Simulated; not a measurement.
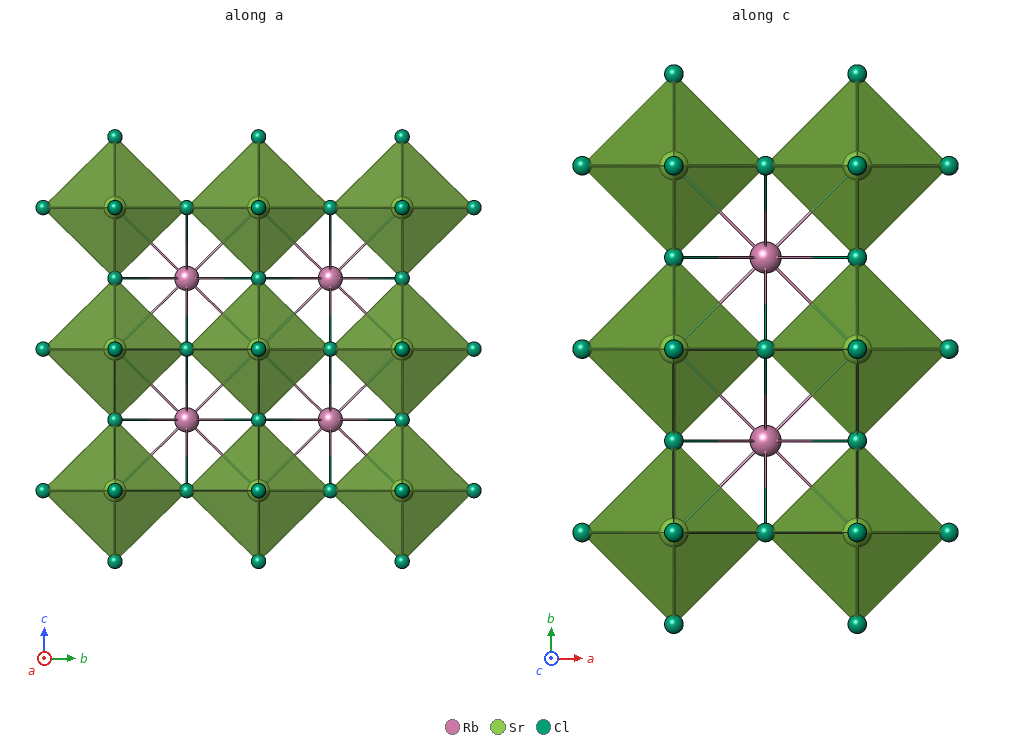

We look at a polyhedral model of the crystal along the a axis and along the c axis. Solid lines give the unit cell, repeated here 1×2×2 times. Some neighbours outside the box are added.

RbSrCl3, a = 5.87 Å, b = 5.87 Å, c = 5.78 Å, α = 90.00°, β = 90.00°, γ = 90.00°.

Theory: DFT LDA, scalar-relativistic, plane waves, PAW. Numerical settings: 420 eV cutoff, k-grid 4×4×4, Gaussian smearing of 0.05 eV, no spin polarisation.

> Does it come out as a metal, or with a gap?

An insulator at this level, with a gap of 4.06 eV on the k-mesh (the true edges may lie between mesh points, so the gap can be somewhat smaller).

> How far is the cell from zero pressure?

The computed pressure is -3.2 GPa (stretched: it would shrink).

The initial geometry was a structure listed in the Materials Project. The cell was then strained or its atoms displaced on purpose. An electronic-structure calculation with the program was run on it.

The LDA single point behind this (5 atoms in its input) took 5.2 s on one thread (processor not recorded). The program was a development build.
